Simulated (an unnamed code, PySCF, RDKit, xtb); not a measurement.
# C5H4O2: which of the isomers drawn lies lowest?, part 2 of 2

A sample of isomers of C5H4O2 is drawn. Aim: find which of them has the lowest free energy at 298.15 K, then its properties. The sample is small against all isomers, and the most stable one of this formula need not be in it.

xtb, the unnamed code and PySCF; isolated molecules.

**11. c980a at CCSD(T)/def2-SVP**

Input file input.yaml:

```yaml
crystal:
  periodic: [false, false, false]
  atoms:
    - {symbol: C, position_ang: [-1.263238, 0.245135, 3.102092]}
    - {symbol: C, position_ang: [-0.749230, 0.073700, 1.738697]}
    - {symbol: C, position_ang: [0.019250, -1.031539, 1.223514]}
    - {symbol: C, position_ang: [0.259684, -0.739477, -0.082814]}
    - {symbol: C, position_ang: [-0.905502, 0.943658, 0.684952]}
    - {symbol: O, position_ang: [-1.099344, -0.551640, 3.998992]}
    - {symbol: O, position_ang: [-0.301385, 0.461922, -0.414952]}
    - {symbol: H, position_ang: [-1.837918, 1.193574, 3.269063]}
    - {symbol: H, position_ang: [0.333394, -1.910802, 1.780411]}
    - {symbol: H, position_ang: [0.788091, -1.251103, -0.882896]}
    - {symbol: H, position_ang: [-1.405680, 1.904761, 0.586218]}
basis:
  gaussian:
    orbitals: def2-SVP
correlation:
  method: ccsd_t
  frozen_orbitals: {O: 1, H: 0, C: 1}
```

Launch:

```
$ dft run input.yaml --threads 2 --pin off --max-ram 4350MiB --events-out events.jsonl --progress --plain --runs-dir runs
```

The log of the run, shortened:

```text
Warning: RAYON_NUM_THREADS=2 ignored (pool sized by the plan → 2); use --threads N
Functional definition: HF
  name "HF"
[...]
1195 factors; integrals over basis functions are off by at most 1.3e-3 eV
[...]
mean field -9281.62189459 eV, -341.0933133167 hartree, gradient 2.2e-6 eV, S^2 0.000000; 0 other end points of the search recorded, 0 dependent functions left out; unrestricted orbitals would lower it
7 core orbitals not correlated: weight in the atoms' cores, before any rotation towards them, 1.000 or more for the frozen orbitals, at most 0.000 for the correlated occupied ones
reference -9281.62189459 eV, -341.0933133167 hartree; 18, 18 occupied and 93, 93 virtual orbitals, 1195 factors
second order -27.35227676 eV of doubles, -0.00000000 eV of singles
cycle   1  -27.18427142 eV  change    1.7e-1 eV  update   1.4e-1
[...]
cycle  10  -28.18019860 eV  change   -2.9e-5 eV  update   2.5e-5
perturbative correction -1.12126612 eV, -0.0412057701 hartree
Total energy: -9310.92335931 eV, -342.1701222840 hartree
```

It took 18 s on 2 threads of Arm Neoverse V2, shared host; peak memory 0.73 GiB.

For c058a, c980a, c421a the log finds that unrestricted Hartree-Fock orbitals lie lower, a sign to watch the closed-shell reference there.

**12. Free energies and the winner**

Energies in kcal/mol from c058a; G adds the thermal terms to the CCSD(T)/def2-SVP + MP2/def2-TZVPP - MP2/def2-SVP energy. The columns left of the relaxed level are at the tight-binding geometries.

| label | SMILES | spin | GFN2-xTB | HF/STO-3G | r2SCAN-D4/def2-SVP | B3LYP/def2-SVP | HF/def2-SVP | MP2/def2-SVP | CCSD(T)/def2-SVP + MP2/def2-TZVPP - MP2/def2-SVP | G | share at equilibrium | T1 |
| --- | --- | --- | --- | --- | --- | --- | --- | --- | --- | --- | --- | --- |
| c058a | O=Cc1ccco1 | singlet | 0.0 | 0.0 | 0.0 | 0.0 | 0.0 | 0.0 | 0.0 | 0.0 | 67.1 % | 0.016 |
| c980a | O=Cc1ccoc1 | singlet | 1.6 | 0.5 | 2.0 | 1.6 | -0.1 | 0.9 | 0.6 | 0.4 | 32.9 % | 0.016 |
| c421a | O=C=C/C=C/C=O | singlet | 29.0 | 49.0 | 15.7 | 13.0 | 10.9 | 15.8 | 14.7 | 11.5 | < 0.1 % | 0.017 |

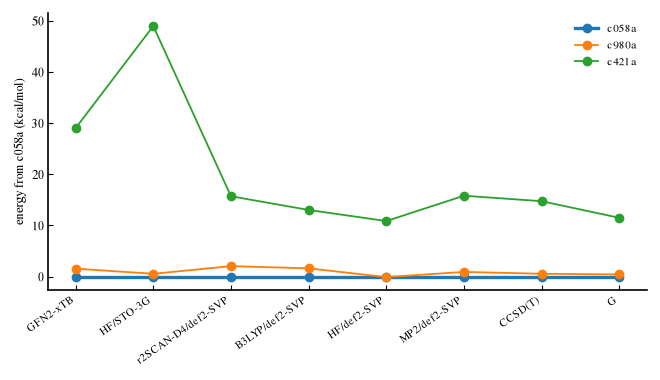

The finalists at each level, measured from c058a.

Lowest found: c058a, `O=Cc1ccco1`, a singlet. Bond lengths: C1–C2 1.460 Å, C2–C3 1.377 Å, C3–C4 1.424 Å, C4–C5 1.373 Å, C1–O6 1.212 Å, C2–O7 1.367 Å, C5–O7 1.346 Å, C1–H8 1.120 Å, C3–H9 1.088 Å, C4–H10 1.088 Å, C5–H11 1.088 Å. Some angles: C1–C2–C3 132.5°, C1–C2–O7 117.8°, C3–C2–O7 109.7°, C2–C1–O6 123.9°, C2–C3–C4 106.3°, C3–C4–C5 105.9°, C4–C5–O7 110.8°, C2–O7–C5 107.4°, C2–C1–H8 113.8°, O6–C1–H8 122.3°.

```xyz
11

C    -1.7547    0.0432    3.0521
C    -0.9250   -0.0097    1.8514
C     0.1849   -0.7543    1.5199
C     0.5507   -0.3602    0.2015
C    -0.3627    0.5945   -0.1722
O    -1.5630   -0.6367    4.0369
O    -1.2546    0.8135    0.8115
H    -2.5981    0.7772    2.9870
H     0.6624   -1.4902    2.1629
H     1.3800   -0.7305   -0.3975
H    -0.4915    1.1808   -1.0791
```

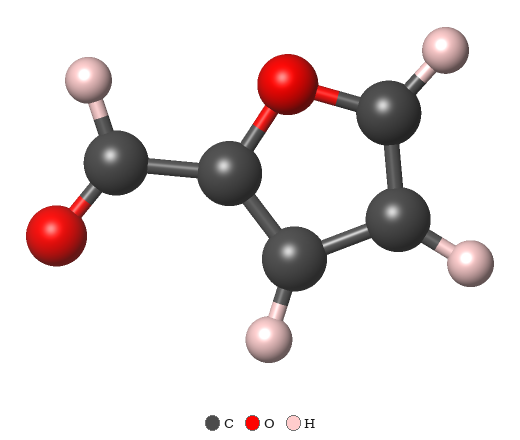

The lowest structure found, seen from a chosen angle (carbon dark grey, oxygen red, hydrogen pink).

**13. Density, orbitals and dipole (PBE0/def2-SVPD)**

Input file input.yaml:

```yaml
crystal:
  periodic: [false, false, false]
  atoms:
    - {symbol: C, position_ang: [-1.754661, 0.043176, 3.052108]}
    - {symbol: C, position_ang: [-0.924987, -0.009711, 1.851406]}
    - {symbol: C, position_ang: [0.184910, -0.754345, 1.519941]}
    - {symbol: C, position_ang: [0.550734, -0.360173, 0.201527]}
    - {symbol: C, position_ang: [-0.362715, 0.594468, -0.172161]}
    - {symbol: O, position_ang: [-1.562954, -0.636675, 4.036932]}
    - {symbol: O, position_ang: [-1.254604, 0.813465, 0.811532]}
    - {symbol: H, position_ang: [-2.598118, 0.777152, 2.987010]}
    - {symbol: H, position_ang: [0.662402, -1.490232, 2.162877]}
    - {symbol: H, position_ang: [1.380025, -0.730546, -0.397529]}
    - {symbol: H, position_ang: [-0.491543, 1.180754, -1.079107]}
basis:
  gaussian: {orbitals: def2-SVPD}
hamiltonian: {xc: {name: PBE0}}
output: {forces: true, orbitals: {seedname: orbitals}}
```

Launch:

```
$ dft run input.yaml --threads 2 --pin off --max-ram 4350MiB --events-out events.jsonl --progress --plain --runs-dir runs
```

The log of the run, shortened:

```text
Warning: RAYON_NUM_THREADS=2 ignored (pool sized by the plan → 2); use --threads N
Functional definition: PBE0
  name "PBE0"
[...]
1471 factors; their error is unknown
[...]
mean field -9326.24938463 eV, -342.7333433263 hartree, gradient 7.2e-5 eV, S^2 0.000000; 0 other end points of the search recorded, 0 dependent functions left out
[...]
reference -9326.24942247 eV, -342.7333447168 hartree; 25, 25 occupied and 153, 153 virtual orbitals, 1471 factors
Total energy: -9326.24942247 eV, -342.7333447168 hartree
Atom 0 at    -1.754661     0.043176     3.052108 Å, force     0.014952     0.038731    -0.095782 eV/Å
Atom 1 at    -0.924987    -0.009711     1.851406 Å, force     0.110317    -0.043703    -0.090264 eV/Å
Atom 2 at     0.184910    -0.754345     1.519941 Å, force    -0.122523     0.171341    -0.131532 eV/Å
Atom 3 at     0.550734    -0.360173     0.201527 Å, force    -0.173665     0.084195     0.112088 eV/Å
Atom 4 at    -0.362715     0.594468    -0.172161 Å, force    -0.081723    -0.073636     0.267872 eV/Å
Atom 5 at    -1.562954    -0.636675     4.036932 Å, force    -0.041622     0.130425    -0.181665 eV/Å
Atom 6 at    -1.254604     0.813465     0.811532 Å, force     0.268300    -0.231554     0.016884 eV/Å
Atom 7 at    -2.598118     0.777152     2.987010 Å, force     0.076957    -0.095683     0.059553 eV/Å
Atom 8 at     0.662402    -1.490232     2.162877 Å, force    -0.021116     0.030079    -0.023238 eV/Å
Atom 9 at     1.380025    -0.730546    -0.397529 Å, force    -0.039175     0.023602     0.016144 eV/Å
Atom 10 at    -0.491543     1.180754    -1.079107 Å, force     0.009298    -0.033796     0.049939 eV/Å
Dipole moment:     0.246018     0.175797    -0.717881 e Å
```

Run time: 5.1 s. Hardware: 2 threads of Arm Neoverse V2, shared host; peak memory 0.46 GiB.

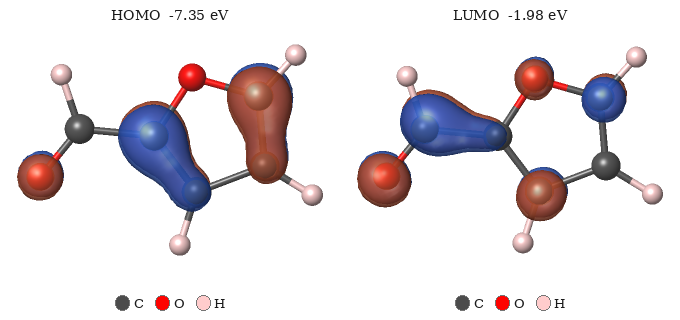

Frontier orbitals of this run, surfaces at ±0.2 Å^-3/2.

**14. Electronic excitations (TD-PBE0/def2-SVPD)**

An in-house driver calls PySCF's response routines at TD-PBE0/def2-SVPD; it has no typed input.

The log of the run:

```text
coarse grid: 10088 points
cycle   1  E = -342.5364978101  dE =  1.347e+00  |g| = 7.952e-01  |ddm| = 6.398e+00
cycle   2  E = -342.0342417358  dE =  5.023e-01  |g| = 1.740e+00  |ddm| = 4.585e+00
cycle   3  E = -342.6672223182  dE = -6.330e-01  |g| = 1.565e-01  |ddm| = 3.675e+00
cycle   4  E = -342.6705179871  dE = -3.296e-03  |g| = 1.041e-01  |ddm| = 3.214e-01
cycle   5  E = -342.6724645354  dE = -1.947e-03  |g| = 2.229e-02  |ddm| = 1.247e-01
cycle   6  E = -342.6725527101  dE = -8.817e-05  |g| = 9.840e-03  |ddm| = 3.939e-02
cycle   7  E = -342.6725761740  dE = -2.346e-05  |g| = 2.668e-03  |ddm| = 2.192e-02
cycle   8  E = -342.6725778935  dE = -1.719e-06  |g| = 6.994e-04  |ddm| = 5.859e-03
final grid: 99944 points
cycle   9  E = -342.7333074153  dE = -2.085e-06  |g| = 1.313e-02  |ddm| = 1.136e-01
cycle  10  E = -342.7332119199  dE =  9.550e-05  |g| = 2.551e-02  |ddm| = 4.540e-02
cycle  11  E = -342.7333413317  dE = -1.294e-04  |g| = 1.934e-03  |ddm| = 3.197e-02
cycle  12  E = -342.7333421020  dE = -7.702e-07  |g| = 3.775e-04  |ddm| = 2.996e-03
cycle  13  E = -342.7333421265  dE = -2.449e-08  |g| = 1.474e-04  |ddm| = 7.263e-04
cycle  14  E = -342.7333421306  dE = -4.160e-09  |g| = 5.242e-05  |ddm| = 3.553e-04
cycle  15  E = -342.7333421313  dE = -6.818e-10  |g| = 1.073e-05  |ddm| = 1.005e-04
converged SCF energy = -342.7333421313

Static polarisability (au): isotropic 66.375, principal 38.796 64.263 96.067

Singlet excitations
state   eV       nm        f      main configurations
  1   3.7591    329.8   0.00022   H-1->L 0.97
  2   4.9442    250.8   0.36466   H->L 0.96
  3   5.8651    211.4   0.01919   H-2->L 0.88, H->L+1 0.10
  4   6.9021    179.6   0.00071   H-1->L+1 0.91
  5   6.9501    178.4   0.00353   H->L+2 0.97
  6   6.9981    177.2   0.10484   H->L+1 0.84, H-2->L 0.09
  7   7.5651    163.9   0.00882   H-1->L+2 0.73, H-1->L+3 0.24
  8   7.6421    162.2   0.01234   H->L+3 0.93

Triplet excitations (Tamm-Dancoff, eV): 3.0709 3.2180 4.7085
```

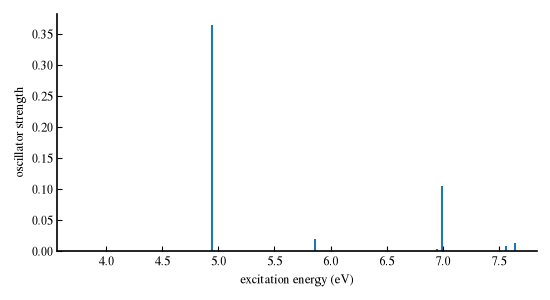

Vertical excitations as sticks.

The roots found:

| excited state | energy (eV) | strength |
| --- | --- | --- |
| 1 | 3.759 | 0.0002 |
| 2 | 4.944 | 0.3647 |
| 3 | 5.865 | 0.0192 |
| 4 | 6.902 | 0.0007 |
| 5 | 6.950 | 0.0035 |
| 6 | 6.998 | 0.1048 |
| 7 | 7.565 | 0.0088 |
| 8 | 7.642 | 0.0123 |

**15. NMR shieldings (GIAO PBE0/pcSseg-1)**

An in-house driver calls PySCF's response routines at GIAO PBE0/pcSseg-1; it has no typed input.

The log of the run:

```text
coarse grid: 10088 points
cycle   1  E = -342.7259005103  dE =  1.408e+00  |g| = 8.318e-01  |ddm| = 3.200e+00
cycle   2  E = -342.2330499522  dE =  4.929e-01  |g| = 1.760e+00  |ddm| = 3.248e+00
cycle   3  E = -342.8611759722  dE = -6.281e-01  |g| = 1.663e-01  |ddm| = 2.638e+00
cycle   4  E = -342.8649598641  dE = -3.784e-03  |g| = 1.075e-01  |ddm| = 1.961e-01
cycle   5  E = -342.8668703974  dE = -1.911e-03  |g| = 2.513e-02  |ddm| = 7.824e-02
cycle   6  E = -342.8669831582  dE = -1.128e-04  |g| = 1.010e-02  |ddm| = 2.365e-02
cycle   7  E = -342.8670068040  dE = -2.365e-05  |g| = 3.049e-03  |ddm| = 1.032e-02
cycle   8  E = -342.8670089252  dE = -2.121e-06  |g| = 7.634e-04  |ddm| = 3.543e-03
final grid: 99944 points
cycle   9  E = -342.9290527364  dE = -1.163e-06  |g| = 1.429e-02  |ddm| = 2.653e-02
cycle  10  E = -342.9289481506  dE =  1.046e-04  |g| = 2.748e-02  |ddm| = 3.134e-02
cycle  11  E = -342.9290904491  dE = -1.423e-04  |g| = 2.030e-03  |ddm| = 2.302e-02
cycle  12  E = -342.9290912319  dE = -7.828e-07  |g| = 4.196e-04  |ddm| = 1.940e-03
cycle  13  E = -342.9290912598  dE = -2.796e-08  |g| = 1.740e-04  |ddm| = 4.113e-04
cycle  14  E = -342.9290912655  dE = -5.644e-09  |g| = 5.757e-05  |ddm| = 1.779e-04
cycle  15  E = -342.9290912663  dE = -8.100e-10  |g| = 1.059e-05  |ddm| = 5.548e-05
converged SCF energy = -342.9290912663

GIAO shielding tensors (ppm)
atom      isotropic    diamagn.    paramagn.     s11        s22        s33       span
  0 C        2.263     240.422    -238.159    -88.045      3.012     91.822    179.867
  1 C       24.867     261.101    -236.234    -46.675     26.258     95.020    141.695
  2 C       62.076     253.067    -190.991    -19.146     36.986    168.388    187.534
  3 C       65.218     253.523    -188.305    -19.924     57.618    157.959    177.883
  4 C       31.735     253.063    -221.327    -51.348     39.858    106.696    158.044
  5 O     -315.910     394.597    -710.507   -942.423   -395.961    390.654   1333.077
  6 O       20.520     399.237    -378.717   -142.656    -44.419    248.635    391.291
  7 H       21.470      24.243      -2.773     18.816     22.027     23.568      4.752
  8 H       23.711      31.889      -8.178     21.237     24.493     25.403      4.166
  9 H       24.474      31.309      -6.835     22.425     25.296     25.699      3.274
 10 H       23.684      30.980      -7.296     20.831     25.013     25.210      4.379
```

Isotropic shieldings, averaged over atoms that the bond graph makes equivalent (absolute, not shifts):

| atoms | shielding (ppm) |
| --- | --- |
| C1 | 2.3 |
| C2 | 24.9 |
| C3 | 62.1 |
| C4 | 65.2 |
| C5 | 31.7 |
| O6 | -315.9 |
| O7 | 20.5 |
| H8 | 21.47 |
| H9 | 23.71 |
| H10 | 24.47 |
| H11 | 23.68 |

**16. The cation at the same geometry (PBE0/def2-SVPD)**

Input file input.yaml:

```yaml
crystal:
  periodic: [false, false, false]
  atoms:
    - symbol: C
      position_ang: [-1.754661, 0.043176, 3.052108]
    - symbol: C
      position_ang: [-0.924987, -0.009711, 1.851406]
    - symbol: C
      position_ang: [0.184910, -0.754345, 1.519941]
    - symbol: C
      position_ang: [0.550734, -0.360173, 0.201527]
    - symbol: C
      position_ang: [-0.362715, 0.594468, -0.172161]
    - symbol: O
      position_ang: [-1.562954, -0.636675, 4.036932]
    - symbol: O
      position_ang: [-1.254604, 0.813465, 0.811532]
    - symbol: H
      position_ang: [-2.598118, 0.777152, 2.987010]
    - symbol: H
      position_ang: [0.662402, -1.490232, 2.162877]
    - symbol: H
      position_ang: [1.380025, -0.730546, -0.397529]
    - symbol: H
      position_ang: [-0.491543, 1.180754, -1.079107]
basis:
  gaussian: {orbitals: def2-SVPD}
total_charge: 1
magnetization: {spin_polarized: true, initial_magnetization: 1}
hamiltonian: {xc: pbe0}
```

Launch:

```
$ dft run input.yaml --threads 2 --pin off --max-ram 4350MiB --events-out events.jsonl --progress --plain --runs-dir runs
```

The log of the run:

```text
Warning: RAYON_NUM_THREADS=2 ignored (pool sized by the plan → 2); use --threads N
[... 2 set-up lines as earlier in the session ...]
  parameter a = 0.25
  parameter kappa = 0.804
  parameter beta = 0.06672455060314922
  exchange = (1 - a)*pbe_x(kappa = kappa, mu = beta*pi^2/3) + a*exact_x
  correlation = pbe_c(beta = beta)
1471 factors; their error is unknown
mean field evaluation 1: about -9307.8126 eV, gradient 4.7e1 eV
mean field evaluation 2: about -9281.2826 eV, gradient 8.7e1 eV
mean field evaluation 4: about -9316.7466 eV, gradient 6.0e0 eV
mean field evaluation 8: about -9316.9607 eV, gradient 3.0e-1 eV
mean field evaluation 16: about -9316.9194 eV, gradient 8.5e-3 eV
mean field evaluation 32: about -9316.9194 eV, gradient 3.3e-5 eV
mean field -9316.91935541 eV, -342.3904710767 hartree, gradient 7.3e-6 eV, S^2 0.775300; 2 other end points of the search recorded, 0 dependent functions left out
reference -9316.91939337 eV, -342.3904724716 hartree; 25, 24 occupied and 153, 154 virtual orbitals, 1471 factors
Total energy: -9316.91939337 eV, -342.3904724716 hartree
```

Run time: 21 s. Hardware: 2 threads of Arm Neoverse V2, shared host; peak memory 0.81 GiB.

Difference from the parent: 9.33 eV.

**17. The anion at the same geometry (PBE0/def2-SVPD)**

Input file input.yaml:

```yaml
crystal:
  periodic: [false, false, false]
  atoms:
    - {symbol: C, position_ang: [-1.754661, 0.043176, 3.052108]}
    - {symbol: C, position_ang: [-0.924987, -0.009711, 1.851406]}
    - {symbol: C, position_ang: [0.184910, -0.754345, 1.519941]}
    - {symbol: C, position_ang: [0.550734, -0.360173, 0.201527]}
    - {symbol: C, position_ang: [-0.362715, 0.594468, -0.172161]}
    - {symbol: O, position_ang: [-1.562954, -0.636675, 4.036932]}
    - {symbol: O, position_ang: [-1.254604, 0.813465, 0.811532]}
    - {symbol: H, position_ang: [-2.598118, 0.777152, 2.987010]}
    - {symbol: H, position_ang: [0.662402, -1.490232, 2.162877]}
    - {symbol: H, position_ang: [1.380025, -0.730546, -0.397529]}
    - {symbol: H, position_ang: [-0.491543, 1.180754, -1.079107]}
basis:
  gaussian:
    orbitals: def2-SVPD
total_charge: -1
magnetization:
  spin_polarized: true
  initial_magnetization: 1
hamiltonian:
  xc: {name: PBE0}
scf:
  lower_state_search: "off"
```

Launch:

```
$ dft run input.yaml --threads 2 --pin off --max-ram 4350MiB --events-out events.jsonl --progress --plain --runs-dir runs
```

The log of the run, shortened:

```text
Warning: RAYON_NUM_THREADS=2 ignored (pool sized by the plan → 2); use --threads N
[... 2 set-up lines as earlier in the session ...]
[...]
1471 factors; their error is unknown
[...]
mean field -9326.34107458 eV, -342.7367128696 hartree, gradient 7.0e-6 eV, S^2 0.763704; 0 other end points of the search recorded, 0 dependent functions left out
reference -9326.34110995 eV, -342.7367141694 hartree; 26, 25 occupied and 152, 153 virtual orbitals, 1471 factors
Total energy: -9326.34110995 eV, -342.7367141694 hartree
Checks for a lower state left out: stability, starts, cluster_reference, orbital_swaps, neighbouring_geometries, increment
```

It took 5.1 s on 2 threads of Arm Neoverse V2, shared host; peak memory 0.51 GiB.

Parent less the species with the added electron: 0.09 eV.

**18. The triplet at the same geometry (PBE0/def2-SVPD)**

Changes to input.yaml since step 17:

```diff
@@ -1 +1,4 @@
+basis:
+  gaussian:
+    orbitals: def2-SVPD
 crystal:
@@ -14,12 +17,6 @@
     - {symbol: H, position_ang: [-0.491543, 1.180754, -1.079107]}
-basis:
-  gaussian:
-    orbitals: def2-SVPD
-total_charge: -1
 magnetization:
   spin_polarized: true
-  initial_magnetization: 1
+  initial_magnetization: 2
 hamiltonian:
   xc: {name: PBE0}
-scf:
-  lower_state_search: "off"
```

Launch:

```
$ dft run input.yaml --threads 2 --pin off --max-ram 4350MiB --events-out events.jsonl --progress --plain --runs-dir runs
```

The log of the run, shortened:

```text
Warning: RAYON_NUM_THREADS=2 ignored (pool sized by the plan → 2); use --threads N
[... 7 set-up lines as earlier in the session ...]
1471 factors; their error is unknown
mean field evaluation 1: about -9316.1278 eV, gradient 4.0e1 eV
mean field evaluation 2: about -9282.5350 eV, gradient 9.0e1 eV
mean field evaluation 4: about -9323.0351 eV, gradient 5.1e0 eV
mean field evaluation 8: about -9323.2064 eV, gradient 4.7e-1 eV
mean field evaluation 16: about -9323.1717 eV, gradient 1.4e-2 eV
mean field evaluation 32: about -9323.1717 eV, gradient 1.0e-5 eV
mean field -9323.17172089 eV, -342.6202412701 hartree, gradient 7.5e-6 eV, S^2 2.032028; 4 other end points of the search recorded, 0 dependent functions left out
reference -9323.17175860 eV, -342.6202426557 hartree; 26, 24 occupied and 152, 154 virtual orbitals, 1471 factors
Total energy: -9323.17175860 eV, -342.6202426557 hartree
```

Run time: 14 s. Hardware: 2 threads of Arm Neoverse V2, shared host; peak memory 0.59 GiB.

It lies 3.08 eV above the singlet.

**19. Results**

This closing draws on all 2 parts.

```
                                           quantity                                                                    value
                             lowest structure found                                                      O=Cc1ccco1, singlet
                                      next finalist                            O=Cc1ccoc1, singlet, 0.4 kcal/mol higher in G
          share at equilibrium, among the finalists                                                                   67.1 %
                                             funnel  21 starts, 21 minima at GFN2-xTB, 8 screening runs, 3 relaxed, 3 ranked
                     dipole moment (PBE0/def2-SVPD)                                                                   3.74 D
                       HOMO energy (PBE0/def2-SVPD)                                                                 -7.35 eV
                       LUMO energy (PBE0/def2-SVPD)                                                                 -1.98 eV
                     HOMO–LUMO gap (PBE0/def2-SVPD)                                                                  5.37 eV
              lowest excitation (TD-PBE0/def2-SVPD)                                                      3.76 eV (f = 0.000)
       strongest of the states computed, same level                                                      4.94 eV (f = 0.365)
lowest triplet excitation, same level, Tamm-Dancoff                                                                  3.07 eV
                         vertical ionisation energy                                                                  9.33 eV
                         vertical electron affinity                                                                  0.09 eV
                      vertical triplet less singlet                                                                 +3.08 eV
```

The search ends on `O=Cc1ccco1`. Its margin of 0.4 kcal/mol is inside the likely error of CCSD(T)/def2-SVP + MP2/def2-TZVPP - MP2/def2-SVP with harmonic terms (about 1.5 kcal/mol), so the order of the first two is not settled. GFN2-xTB, HF/STO-3G, r2SCAN-D4/def2-SVP, B3LYP/def2-SVP and MP2/def2-SVP already put its bonding pattern lowest among the structures in one piece; HF/def2-SVP favours the singlet O=Cc1ccoc1. One minimum inside the window was never screened. A measured dipole moment is 3.92 D (NIST CCCBDB Release 22 (SRD 101), experimental dipoles). The calculated dipole moment of 3.74 D is off by -0.18 D. 2 values of this kind are on record (3.54 to 3.92 D); this one was drawn at random. Lowest found is not proven lowest: the search is finite, and each finalist counts with one conformer. Only 14 drawn patterns were tried, so whole families of isomers are missing, and the result ranks this sample alone.
